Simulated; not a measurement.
System: BiO$_{2}$, space group P4_2/mnm (No. 136), 6 atoms in the cell, BiO2 type.

Space group P4_2/mnm (No. 136). a = 5.113 Å, b = 5.113 Å, c = 3.533 Å, α = 90.00°, β = 90.00°, γ = 90.00°
```json
{"atom": "Bi", "site": "2b", "symmetry": "m.mm", "x": "0.5000", "y": "0.5000", "z": "0.0000"}
{"atom": "O", "site": "4f", "symmetry": "m.2m", "x": "0.6921", "y": "0.3079", "z": "0.5000"}
```

DFT PBE, spin-orbit coupling, plane waves, PAW, 6×6×8 k mesh, 420 eV cutoff, Gaussian smearing of 0.05 eV.

What does the calculation give for the electronic structure? The path is Γ–X–M–Γ–Z–R–A–Z|X–R|M–A.

A metal: 4 spinor bands cross the Fermi level along this path (the two partners of a degenerate pair count as two). Bands cross the Fermi level on Γ–X, M–Γ, Γ–Z, R–A, A–Z and X–R, and not on X–M, Z–R and M–A. At R the nearest levels lie 1.91 eV below and 0.84 eV above the Fermi level.

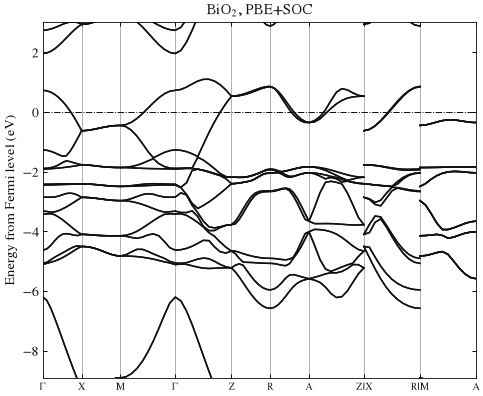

Band structure. Energies are counted from the Fermi level.

Timing: the PBE single point with spin-orbit coupling behind this (6 atoms in its input) took 77 s (wall time) on 8 threads of Intel Xeon at 2.5 GHz (Skylake/Cascade Lake), with a peak memory of 1.5 GiB. The host was shared, so the time is rough. The program was a development build.
